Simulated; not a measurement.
# How the atoms sit in ZnBr₂

ZnBr₂ (space group R3̄m, No. 166), with a = 3.716 Å and c = 19.596 Å. Cell and atoms were relaxed with PBEsol.

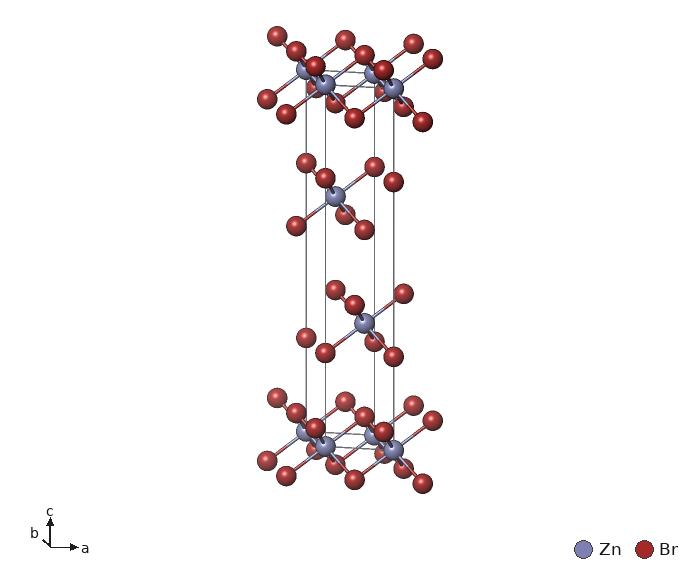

Thin lines mark the conventional cell. Atoms beyond the cell are drawn where they complete the neighbours of those inside.

Each Zn has six Br neighbours, 2.60 Å away, at the corners of an octahedron. The ZnBr₆ octahedra share edges with one another. Each Br is bound to three Zn. The bonds drawn link the atoms into layers; none run from one layer to the next.

With 3 formula units in a cell of 234.3 Å³ the density is 4.79 g/cm³. Whether ZnBr₂ takes this structure at room conditions isn't tested here.

Measured cost: 18 s on 2 threads of Arm Neoverse V2, shared host (cell relaxation, PBEsol, ZnBr2, 3 atoms, k-mesh 8×8×4, cutoff 420 eV).
